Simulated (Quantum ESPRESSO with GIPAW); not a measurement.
# NMR shielding of ZnF₂ under strain

ZnF₂ (space group P4₂/mnm, No. 136). Shieldings were computed by the GIPAW method with PBEsol in Quantum ESPRESSO, with the atoms relaxed in each cell. The cell was strained equally along all axes, from −2.0 to 2.0 %. Lines are parabolas through the points.

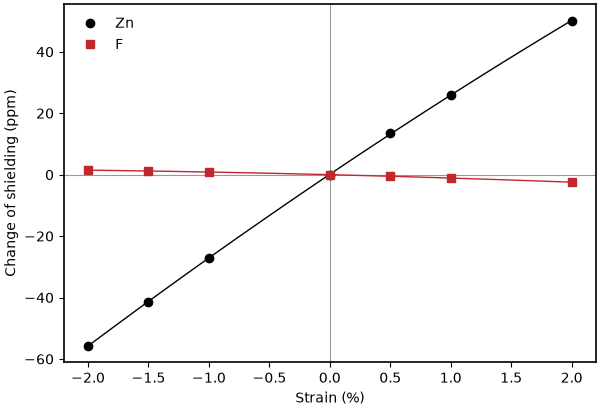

Zn moves more, by 26.5 ppm for 1 % of strain near zero. Its mean bond grows from 1.994 to 2.073 Å over the series, so a bond longer by 0.01 Å goes with 13.46 ppm of shielding. The shift changes the opposite way, as it counts down from a reference: δ = σ(reference) − σ. F moves the other way. Zero strain is the given cell, which needn't be this functional's own rest cell.

Wall times in the study that this comes from, which may hold more runs than are used here (PBEsol, ZnF2, 6 atoms, k-mesh 5×5×7, cutoff 55 Ry), all on 4 MPI ranks of Arm Neoverse V1, shared host:

| program | run | runs | wall time |
| --- | --- | --- | --- |
| Quantum ESPRESSO's pw.x | SCF | 7 | 21 to 26 s each |
| Quantum ESPRESSO's gipaw.x | NMR shieldings | 7 | 4.4 to 4.6 min each |

Each time is that of one step. Some steps read the files of earlier runs, which need not all be listed here.

[This study's Quantum ESPRESSO runs used a patched development version (8.0dev).]
